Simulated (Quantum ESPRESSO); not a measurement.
# Atoms in NaBi

NaBi, tetragonal, space group P4/mmm (No. 123); a = 3.345 Å and c = 4.731 Å. The picture shows the structure after relaxing cell and atoms with LDA in Quantum ESPRESSO.

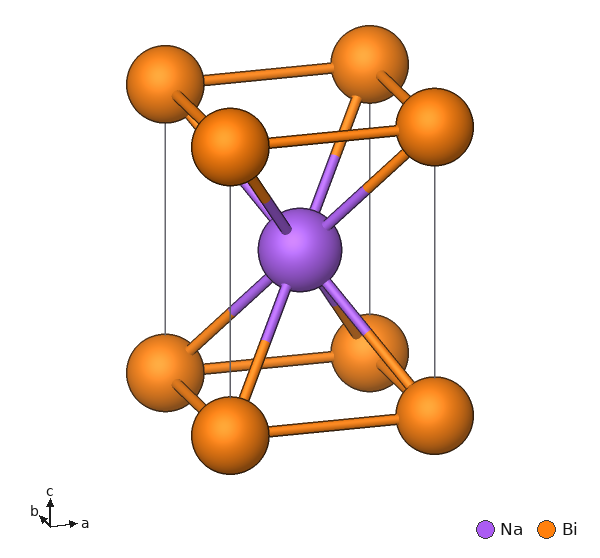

An atom on a face belongs half to this cell, one on an edge a quarter and one at a corner an eighth, since the neighbouring cells share it. That gives:

```
element        place  drawn  share of each  atoms
     Na       inside      1              1      1
     Bi  at a corner      8            1/8      1
```

So the cell holds 1 Na and 1 Bi, which is one formula unit of NaBi.

Its volume is 52.93 Å³ and the atoms in it weigh 231.97 u, so the density is 231.97 × 1.6605 / 52.93 = 7.28 g/cm³.

Measured cost: 2.2 min on 4 MPI ranks of Intel Xeon at 2.30GHz, shared host (Quantum ESPRESSO's pw.x, cell relaxation, LDA, NaBi, 2 atoms, k-mesh 8×8×6, cutoff 1197.3 eV).

[This study's Quantum ESPRESSO runs used version 7.5.]
